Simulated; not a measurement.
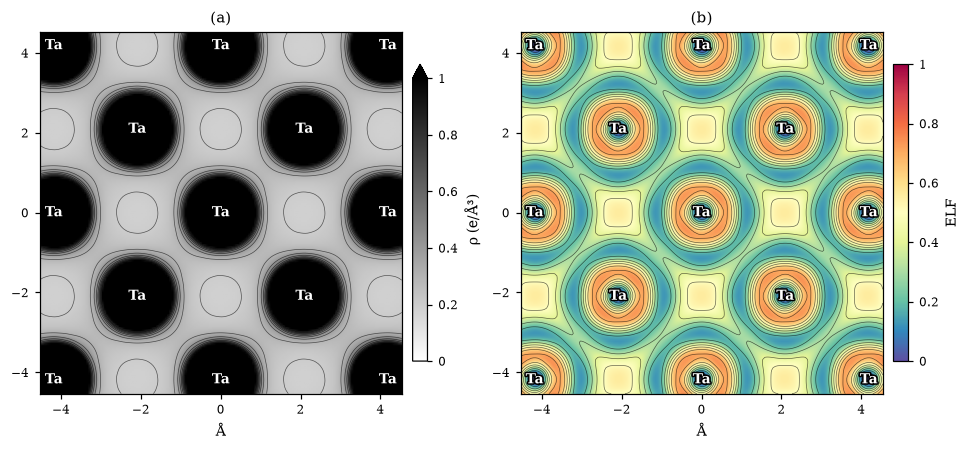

Figure 1: Ta. (a) valence charge density (pseudo); (b) electron localisation function on the (100) plane of the conventional cell.

Space group Fm-3m.

Level of theory: Kohn-Sham DFT of a periodic cell, PBE with D3(BJ), built-in PAW.

Core electrons are frozen (PAW), and the valence fields are smoothed inside the atomic spheres.

```
Ta
1.0
     4.18465    0.00000    0.00000
     0.00000    4.18465    0.00000
     0.00000    0.00000    4.18465
Ta
4
Cartesian
  0.0000 0.0000 0.0000
  2.0923 2.0923 0.0000
  2.0923 0.0000 2.0923
  0.0000 2.0923 2.0923
```

Q: Interpret the plot.

A: The section cuts through Ta sites.
Ta–Ta (2.96 Å): the density is about 0.27 e/Å³ at the midpoint; the ELF is about 0.30 at the midpoint; no shared electron pair shows on this line.
Between the atoms the lowest density in this plane is 0.18 e/Å³.
The features right at Ta lie inside the PAW spheres, where the map follows smoothed inner orbitals and isn't to be read closely.

Run time: the PBE+D3(BJ) cell relaxation behind this took 3.4 s of wall time on 2 threads of Arm Neoverse V1, with a peak memory of 0.27 GiB. The command was `dft run input.yaml --threads 2 --pin off --max-ram 5632MiB --backend cpu --events-out ev --progress --plain --runs-dir out`. The host was shared, and the program was a development build.
